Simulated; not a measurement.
# BiF3: one candidate structure, part 3 of 3

Where does BiF3 go from the start given, structure reported for this formula (Pnma, No. 62)?

DFT PBE, scalar-relativistic, plane waves, PAW. The steps go on from the part before.

**4. Full relaxation**

Contents of input.yaml:

```yaml
crystal:
  lattice:
    - [6.5728491369, 0.0, 0.0]
    - [0.0, 7.1089528756, 0.0]
    - [0.0, 0.0, 5.0708721056]
  atoms:
    - { symbol: Bi, position: [0.3669593678, 0.25, 0.02548061] }
    - { symbol: Bi, position: [0.1330406322, 0.75, 0.52548061] }
    - { symbol: Bi, position: [0.8669593678, 0.25, 0.47451939] }
    - { symbol: Bi, position: [0.6330406322, 0.75, 0.97451939] }
    - { symbol: F, position: [0.1588588931, 0.0596716765, 0.3496232372] }
    - { symbol: F, position: [0.3411411069, 0.9403283235, 0.8496232372] }
    - { symbol: F, position: [0.6588588931, 0.4403283235, 0.1503767628] }
    - { symbol: F, position: [0.8411411069, 0.5596716765, 0.6503767628] }
    - { symbol: F, position: [0.8411411069, 0.9403283235, 0.6503767628] }
    - { symbol: F, position: [0.6588588931, 0.0596716765, 0.1503767628] }
    - { symbol: F, position: [0.3411411069, 0.5596716765, 0.8496232372] }
    - { symbol: F, position: [0.1588588931, 0.4403283235, 0.3496232372] }
    - { symbol: F, position: [0.5441494519, 0.25, 0.6445013752] }
    - { symbol: F, position: [0.9558505481, 0.75, 0.1445013752] }
    - { symbol: F, position: [0.0441494519, 0.25, 0.8554986248] }
    - { symbol: F, position: [0.4558505481, 0.75, 0.3554986248] }
basis:
  ecutwfc: 420
kpoints:
  mp_grid: { grid: [4, 4, 6] }
hamiltonian:
  xc: pbe
scf:
  occupations: { method: gaussian, width: 0.02 }
output:
  forces: true
  stress: true
  eigenvalues: true
  write_density: true
  write_potential: true
  elf: true
  volumetric_format: npy
relax:
  adjacent_minimum: "off"
  f_tol: 0.01
  max_steps: 80
  cell: { stress_tol: 0.05 }
```

Run with:

```bash
dft run input.yaml --threads 1 --pin off --max-ram 2560MiB --backend cpu --events-out ev --progress --plain --runs-dir out
```

Output:

```text
Warning: RAYON_NUM_THREADS=1 ignored (pool sized by the plan → 1); use --threads N
Engine: dft, aarch64-unknown-linux-gnu
Pseudopotentials: kind: paw
Pseudopotential: Bi, paw, valence charge 15, recommended cutoff 420 eV (normal), Bi.paw
Pseudopotential: F, paw, valence charge 7, recommended cutoff 420 eV (normal), F.paw
Functional definition: PBE
  parameter kappa = 0.804
  parameter beta = 0.06672455060314922
  exchange = pbe_x(kappa = kappa, mu = beta*pi^2/3)
  correlation = pbe_c(beta = beta)
Crystal: 16 atoms, lattice volume = 236.942 Å³
Basis set: ecut = 420 eV, 4635 PW (Γ), exchange–correlation on 90×96×72 points (8 copies of the dense FFT grid, shifted against one another)
Bands: 88, of which v1, the nominal top of the filled ones, is band 72 counted from 1 (71 counted from 0)
Symmetry: 8 space group operations
Space group: Pnma (ITA 62), of the structure as read, at distance tolerance 6.2e-5 Å
k-points: 36 of 96
Non-local potential: Bi, projectors of the file, l = 0: 2, l = 1: 2, l = 2: 2, l = 3: 2
Non-local potential: F, projectors of the file, l = 0: 2, l = 1: 2, l = 2: 1
PAW form: soft (Blöchl's): semilocal exchange-correlation on the pseudo side does not see the compensation charge
PAW one-centre angular grid: Bi, 590 points (default); XC on 64 Gauss nodes
PAW one-centre angular grid: F, 110 points (default); XC on 64 Gauss nodes
Initial density: superposition of atomic densities (neutral atoms: chi_scale 0, normalization atom), corrected by the library's trained network
Initial wavefunctions: pseudopotential atomic-orbital guess
Functional: x = pbe(κ = 0.804, μ = 0.2195149727645171), c = pbe(β = 0.06672455060314922)
SCF iter   1: F=—  HF=-59292.023445 eV  |F-HF|=—  |Δ(HF+E_count)|=         —  Δρ=1.75e-3  dr2=1.83e-3  ethr=1.77e-3  ⟨swp⟩=6.0  Hψ=11998  notcnv=0  defer=19
preconditioner: auto → Resta (q_TF=auto, 2.511 Å⁻¹)  ε∞=3.4  [insulator: Δε(μ)=4.661 eV  Ē_g=18.769 eV  σ=0.020 eV  W_gap=1.00  n_scr=64 (ndim 8)  ℏωp=28.9 eV  f_vac=0.101  D(μ)=0.00/eV (n_scr^D=0)  ε∞_Penn≈3.4]
SCF iter   2: F=—  HF=-59292.029007 eV  |F-HF|=—  |Δ(HF+E_count)|=   5.56e-3  Δρ=9.75e-4  dr2=5.69e-4  ethr=1.27e-6  ⟨swp⟩=3.1  Hψ=8051  notcnv=0  defer=274
SCF iter   3: F=—  HF=-59292.030077 eV  |F-HF|=—  |Δ(HF+E_count)|=   1.07e-3  Δρ=3.91e-4  dr2=2.35e-4  ethr=3.95e-7  ⟨swp⟩=2.1  Hψ=4879  notcnv=0  defer=274
SCF iter   4: F=—  HF=-59292.030082 eV  |F-HF|=—  |Δ(HF+E_count)|=   5.43e-6  Δρ=8.49e-5  dr2=7.84e-6  ethr=1.63e-7  ⟨swp⟩=2.0  Hψ=4109  notcnv=0  defer=274
SCF iter   5: F=—  HF=-59292.030697 eV  |F-HF|=—  |Δ(HF+E_count)|=   6.15e-4  Δρ=3.15e-5  dr2=1.75e-6  ethr=5.45e-9  ⟨swp⟩=2.0  Hψ=5392  notcnv=0  defer=274
SCF iter   6: F=—  HF=-59292.030699 eV  |F-HF|=—  |Δ(HF+E_count)|=   2.31e-6  Δρ=1.86e-5  dr2=5.19e-7  ethr=1.22e-9  ⟨swp⟩=2.0  Hψ=5406  notcnv=0  defer=274
SCF iter   7: F=-59292.030699 eV  HF=-59292.030699 eV  |F-HF|=2.08e-8  |Δ(HF+E_count)|=   7.28e-9  Δρ=4.81e-6  dr2=4.00e-8  ethr=6.94e-11  ⟨swp⟩=14.6  Hψ=28340  notcnv=0
SCF 1 converged in 7 iterations: F = -59292.030699 eV  dr2 = 4.00e-8
relax step   1: F+E_penalty+E_count = -59292.03069915 eV  Δ(F+E_penalty+E_count) = +0.000e0 eV  max|allowed force component| = 8.101e-3 eV/Å  Δτ_max = 0.0000 Å  P = +0.191 GPa  Ω = 236.942 Å³  (7 SCF iters, dr2 threshold 1.00e-7 eV, accepted)
[... from here on, the SCF cycles and remarks between the steps are left out ...]
relax step   2: F+E_penalty+E_count = -59292.02748758 eV  Δ(F+E_penalty+E_count) = +3.212e-3 eV  max|allowed force component| = 2.892e-2 eV/Å  Δτ_max = 0.0113 Å  P = -0.193 GPa  Ω = 238.246 Å³  energy of the carried Pulay correction = -5.089e-3 eV  (6 SCF iters, dr2 threshold 3.56e-7 eV, accepted)
relax step   3: F+E_penalty+E_count = -59292.02796526 eV  Δ(F+E_penalty+E_count) = -4.777e-4 eV  max|allowed force component| = 2.034e-2 eV/Å  Δτ_max = 0.0051 Å  P = -0.084 GPa  Ω = 238.275 Å³  energy of the carried Pulay correction = -5.232e-3 eV  (5 SCF iters, dr2 threshold 2.05e-7 eV, accepted)
relax step   4: F+E_penalty+E_count = -59292.02773968 eV  Δ(F+E_penalty+E_count) = +2.256e-4 eV  max|allowed force component| = 1.411e-2 eV/Å  Δτ_max = 0.0102 Å  P = +0.033 GPa  Ω = 238.421 Å³  energy of the carried Pulay correction = -5.812e-3 eV  (6 SCF iters, dr2 threshold 5.32e-8 eV, accepted)
relax step   5: F+E_penalty+E_count = -59292.02709083 eV  Δ(F+E_penalty+E_count) = +6.489e-4 eV  max|allowed force component| = 1.108e-2 eV/Å  Δτ_max = 0.0050 Å  P = -0.002 GPa  Ω = 238.645 Å³  energy of the carried Pulay correction = -6.666e-3 eV  (7 SCF iters, dr2 threshold 1.24e-8 eV, accepted)
relax step   6: F+E_penalty+E_count = -59292.02678317 eV  Δ(F+E_penalty+E_count) = +3.077e-4 eV  max|allowed force component| = 3.171e-3 eV/Å  Δτ_max = 0.0038 Å  P = +0.000 GPa  Ω = 238.752 Å³  energy of the carried Pulay correction = -7.076e-3 eV  (6 SCF iters, dr2 threshold 7.67e-9 eV, accepted)
relax step   7: F+E_penalty+E_count = -59292.03521461 eV  Δ(F+E_penalty+E_count) = -8.431e-3 eV  max|allowed force component| = 3.217e-3 eV/Å  Δτ_max = 0.0000 Å  P = +0.072 GPa  Ω = 238.752 Å³  stress off target by 1.42e-1 GPa  SCF on the basis re-selected at this cell (its energy is not comparable with the rows above)  (6 SCF iters)
relax step   8: F+E_penalty+E_count = -59292.03337145 eV  Δ(F+E_penalty+E_count) = +1.843e-3 eV  max|allowed force component| = 9.303e-4 eV/Å  Δτ_max = 0.0066 Å  P = +0.013 GPa  Ω = 239.331 Å³  energy of the carried Pulay correction = -2.286e-3 eV  (6 SCF iters, dr2 threshold 5.03e-8 eV, accepted)
relax step   9: F+E_penalty+E_count = -59292.03586593 eV  Δ(F+E_penalty+E_count) = -2.494e-3 eV  max|allowed force component| = 9.501e-4 eV/Å  Δτ_max = 0.0000 Å  P = +0.023 GPa  Ω = 239.331 Å³  stress off target by 5.59e-2 GPa  SCF on the basis re-selected at this cell (its energy is not comparable with the rows above)  (6 SCF iters)
relax step  10: F+E_penalty+E_count = -59292.03467429 eV  Δ(F+E_penalty+E_count) = +1.192e-3 eV  max|allowed force component| = 3.254e-4 eV/Å  Δτ_max = 0.0046 Å  P = +0.007 GPa  Ω = 239.657 Å³  energy of the carried Pulay correction = -1.286e-3 eV  (7 SCF iters, dr2 threshold 7.80e-9 eV, accepted)
relax step  11: F+E_penalty+E_count = -59292.03594216 eV  Δ(F+E_penalty+E_count) = -1.268e-3 eV  max|allowed force component| = 3.225e-4 eV/Å  Δτ_max = 0.0000 Å  P = +0.010 GPa  Ω = 239.657 Å³  stress off target by 2.30e-2 GPa  SCF on the basis re-selected at this cell (its energy is not comparable with the rows above)  (5 SCF iters)
basis re-selected at this cell: Δ(F+E_penalty+E_count) = -1.268e-3 eV, ΔP = +0.004 GPa vs the last step (what re-selecting the basis moved, of the pressure what is left beyond the Pulay correction that the steps carried, after the strain that the cell walked since its last selection, with what the two solves' SCF thresholds leave and, on support functions, any second-order correction that the steps lacked; it is no measure of the basis error at this ecutwfc). This SCF's stress stands 2.30e-2 GPa from its target on what of the cell is left free (relax.cell.stress_tol is 5.00e-2 GPa) and its largest allowed force component is 3.23e-4 eV/Å (relax.f_tol is 1.00e-2 eV/Å): within both
SCF converged after 5 iterations
Free energy (F): -59292.035942 eV
Harris-Foulkes:  -59292.035942 eV  (|F-HF|=1.16e-10)
Internal energy: -59292.035942 eV  (E = F + TS)
E sigma→0 (E₀):  -59292.035942 eV
Fermi energy:    7.323363 eV
--- Per-component energies (eV) ---
  E_band       = -851.457166
  E_kinetic    = 3671.320602
  E_local      = -12732.538232  (includes V_loc(G=0)·N_el)
  E_nonlocal   = 3142.323268
  E_hartree    = 4405.516944
  E_xc         = -1567.011416
  E_vxc        = -1807.711913  (∫ρ·V_xc dr)
  E_paw        = -45055.141235  (= ΣΔE_a)
  E_vpaw       = -1935.907796  (= ΣTr[D̂ρ^β])
  E_aug_tail   = 0.022827  (compensation charges beyond the density's cutoff)
  E_ewald      = -11156.528701
  E_smearing   = -0.000000  (= −TS)
  E_closure    = 0.000000  (closes the sum)
  Σ components = -59292.035942   (vs F -59292.035942, Δ=0.00e0)
--- Forces (eV/Å), atoms counted from 1 ---
  atom   1  Bi    -0.00032254    -0.00000000    -0.00001702
  atom   2  Bi     0.00032254    -0.00000000    -0.00001702
  atom   3  Bi    -0.00032254     0.00000000     0.00001702
  atom   4  Bi     0.00032254     0.00000000     0.00001702
  atom   5  F     -0.00015518    -0.00029163     0.00025758
  atom   6  F      0.00015518     0.00029163     0.00025758
  atom   7  F     -0.00015518     0.00029163    -0.00025758
  atom   8  F      0.00015518    -0.00029163    -0.00025758
  atom   9  F      0.00015518     0.00029163    -0.00025758
  atom  10  F     -0.00015518    -0.00029163    -0.00025758
  atom  11  F      0.00015518    -0.00029163     0.00025758
  atom  12  F     -0.00015518     0.00029163     0.00025758
  atom  13  F     -0.00030594    -0.00000000     0.00002465
  atom  14  F      0.00030594    -0.00000000     0.00002465
  atom  15  F     -0.00030594     0.00000000    -0.00002465
  atom  16  F      0.00030594     0.00000000    -0.00002465
  max |Σ_I F_I| component: 8.67e-19 eV/Å
--- Stress (GPa, compression-positive) ---
        0.003757      -0.000000       0.000000
       -0.000000       0.003630       0.000000
        0.000000       0.000000       0.022999
  P = ⅓ Tr σ = 0.0101 GPa (0.101 kbar)
--- Band table (eV; the first three rows and the last of 36) ---
  k-point 0: bands = ["-16.9437", "-16.9330", "-16.7055", "-16.5977", "-16.5509", "-16.5210", "-16.4967", "-16.4937", "-16.4150", "-16.3789", "-16.2353", "-16.1985", "-16.1658", "-16.1653", "-16.1608", "-16.1564", "-16.1500", "-16.1472", "-16.1351", "-16.1046", "-16.0900", "-15.7889", "-15.7723", "-15.7037", "-15.6077", "-15.2096", "-15.1962", "-15.1775", "-15.1399", "-15.0130", "-14.8752", "-14.8382", "-4.2593", "-4.0465", "-3.5580", "-1.9588", "0.6524", "0.7714", "0.7903", "0.8907", "1.5486", "1.5681", "1.6192", "1.9146", "1.9829", "2.0806", "2.1503", "2.2817", "2.3971", "2.5427", "2.5757", "2.6014", "2.6767", "2.6974", "2.9016", "3.0316", "3.1002", "3.1422", "3.2332", "3.2868", "3.3655", "3.4285", "3.4776", "3.7305", "3.7397", "3.7830", "3.8151", "3.8529", "3.9773", "4.6607", "4.8694", "4.9898", "9.6341", "9.9768", "10.4448", "10.4566", "10.9494", "11.7253", "11.9262", "12.0421", "12.2538", "12.3541", "12.8298", "13.1759", "14.8428", "16.7245", "16.8264", "16.8316"]
[... 3 lines left out ...]
--- Relaxed structure (8 steps of the walk, 8 accepted, 3 SCFs on fresh bases) ---
  F+E_penalty+E_count = -59292.03594216 eV   max|allowed force component| = 3.225e-4 eV/Å   (the final SCF, on the basis selected at the relaxed cell)
  cell:  # Å, volume = 239.6574 Å³
    - [6.55061707056027, 0.0, 0.0]
    - [0.0, 7.108215802446677, 0.0]
    - [0.0, 0.0, 5.146926240118789]
  atoms:
    - { symbol: Bi, position: [0.36896256536102406, 0.25, 0.023448679693117237] }
    - { symbol: Bi, position: [0.1310374346389759, 0.75, 0.5234486796931173] }
    - { symbol: Bi, position: [0.868962565361024, 0.25, 0.4765513203068827] }
    - { symbol: Bi, position: [0.631037434638976, 0.75, 0.9765513203068824] }
    - { symbol: F, position: [0.1575298433694626, 0.05964144057413169, 0.34844582028422405] }
    - { symbol: F, position: [0.34247015663053737, 0.9403585594258683, 0.8484458202842243] }
    - { symbol: F, position: [0.6575298433694626, 0.4403585594258683, 0.15155417971577587] }
    - { symbol: F, position: [0.8424701566305371, 0.5596414405741318, 0.6515541797157759] }
    - { symbol: F, position: [0.8424701566305371, 0.9403585594258683, 0.6515541797157759] }
    - { symbol: F, position: [0.6575298433694626, 0.05964144057413169, 0.15155417971577587] }
    - { symbol: F, position: [0.34247015663053737, 0.5596414405741318, 0.8484458202842243] }
    - { symbol: F, position: [0.1575298433694626, 0.4403585594258683, 0.34844582028422405] }
    - { symbol: F, position: [0.546643322071685, 0.25, 0.6513523129904787] }
    - { symbol: F, position: [0.953356677928315, 0.75, 0.15135231299047877] }
    - { symbol: F, position: [0.04664332207168501, 0.25, 0.8486476870095212] }
    - { symbol: F, position: [0.45335667792831497, 0.75, 0.34864768700952126] }
```

It took 8.5 min on 1 thread of Arm Neoverse V2, shared host; peak memory 0.8 GiB.

The steps of the relaxation:

```
step  E - E(step 1) (eV/cell)  largest force component (eV/Å)  pressure (GPa)  volume (Å³)
   1                   0.0000                          0.0081            0.19       236.94
   2                   0.0032                          0.0289           -0.19       238.25
   3                   0.0027                          0.0203           -0.08       238.28
   4                   0.0030                          0.0141            0.03       238.42
   5                   0.0036                          0.0111            0.00       238.65
   6                   0.0039                          0.0032            0.00       238.75
   7                  -0.0045                          0.0032            0.07       238.75
   8                  -0.0027                          0.0009            0.01       239.33
   9                  -0.0052                          0.0009            0.02       239.33
  10                  -0.0040                          0.0003            0.01       239.66
  11                  -0.0052                          0.0003            0.01       239.66
```

Step 1 is the start. Steps 7, 9, 11 each repeat the geometry before them on a plane-wave basis chosen anew, so the energy can jump there without any move. The walk judges its steps with a correction for the finite basis (Pulay term) that this column leaves out, so accepted steps can climb here and lower ones be refused.

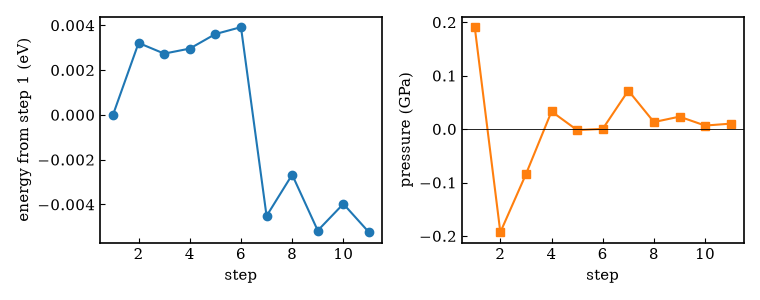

Energy and pressure along the relaxation.

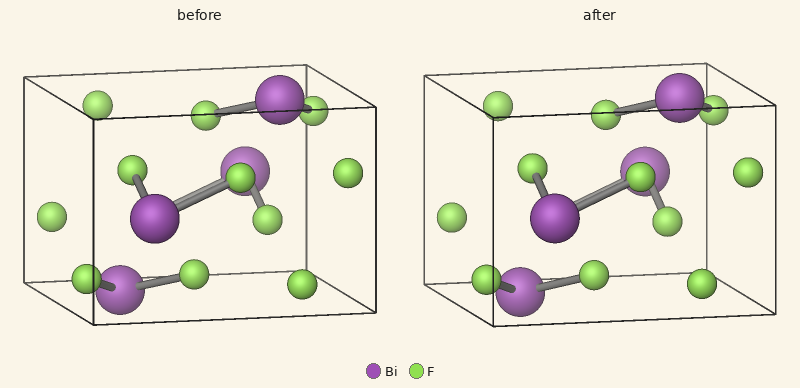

Before and after, at one scale.

|  | before | after | change |
| --- | --- | --- | --- |
| a (Å) | 6.573 | 6.551 | -0.3 % |
| b (Å) | 7.109 | 7.108 | 0.0 % |
| c (Å) | 5.071 | 5.147 | +1.5 % |
| volume (Å³/atom) | 14.81 | 14.98 | +1.1 % |
| shortest distance (Å) | 2.256 | 2.241 | -0.7 % |
| space group (0.01 Å) | Pnma | Pnma | same |

The run keeps the 8 symmetry operations of the start, so it could not have lowered the symmetry.

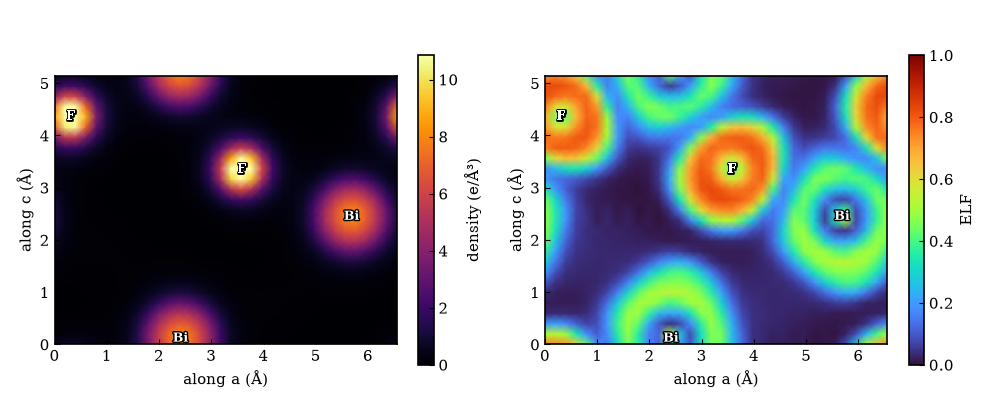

Density (left) and ELF (right) in a lattice plane of the grid's cell (edges 6.55 and 5.15 Å, at 0.250 of the third edge), which holds Bi and F. Only atoms in the plane are labelled; the density scale stops at 10.85 e/Å³. Both are smooth fields of the valence electrons: close to the nuclei they are not physical.

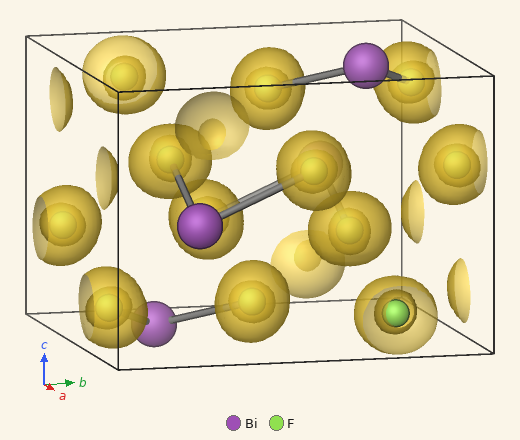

Surface of ELF = 0.77, drawn in one cell.

Outside the cores ELF peaks at 0.83 in the shell around F, 0.6 Å from F.

**5. Results**

This closing draws on all 3 parts. Changes of volume or cell count from the first structure of part 1.

Formation energies count from the elements, computed with the same settings in runs not shown here.

```
                          quantity                                                                      value
                              cell  a = 6.551 Å, b = 7.108 Å, c = 5.147 Å, α = 90.00°, β = 90.00°, γ = 90.00°
                       space group                                                              Pnma (No. 62)
                            volume                                                              14.98 Å³/atom
                   gap on the mesh                                                                    4.62 eV
formation energy from the elements                                                             -2.420 eV/atom
```

The space group stayed Pnma, and from the first guess the volume went from 13.93 to 14.98 Å³/atom. With -2.42 eV/atom it lies under the elements, which doesn't yet make it stable against other compounds of them. Spin-orbit coupling is left out, which matters for the bands of Bi.

The gaps are Kohn-Sham values of a semilocal functional, not quasiparticle or optical gaps. Such gaps usually fall short of the measured ones; spin-orbit coupling, left out here, narrows gaps with Bi, so the two errors partly cancel.
